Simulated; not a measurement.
# Relaxation around P on the K site in KPF₆

P on the K site in KPF₆, a crystal with space group R3̄: neutral, in a supercell of 64 atoms. The atoms were relaxed with PBEsol.

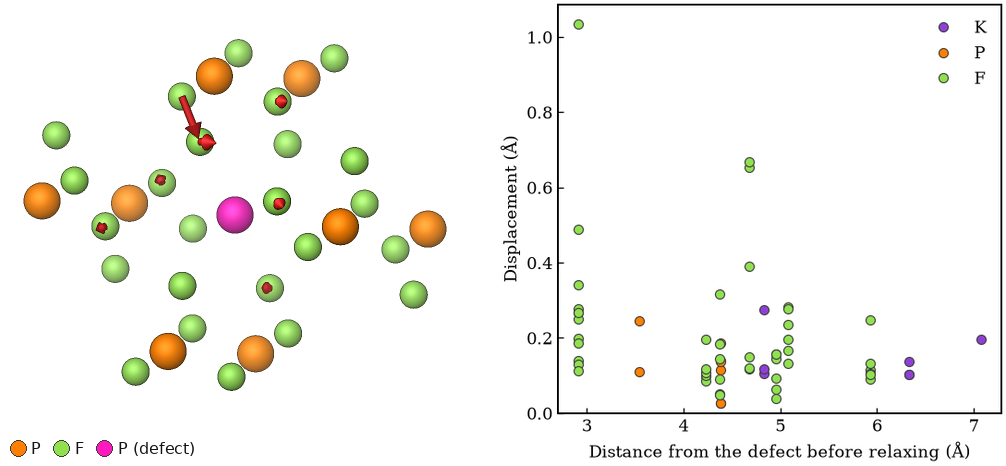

Left: the surroundings of the defect before relaxing, with arrows that show the displacements. Right: how far each other atom moves.

The nearest neighbours of the P atom are twelve F. Some of them move toward it and others away: F from 2.91 Å to 1.71–3.23 Å. One P from farther out comes as near as that, 3.34 Å away. P itself leaves the site's centre by 0.19 Å. The largest displacement of another atom is 1.04 Å; beyond 4.8 Å, half the shortest distance between a defect and its periodic image, no atom moves by more than 0.29 Å.

Cost of the run (relaxation of atoms, PBEsol, K7P9F48, 64 atoms, k-mesh 1×1×1, cutoff 420 eV): 4.4 min of wall time on 4 threads of Arm Neoverse V2, shared host.
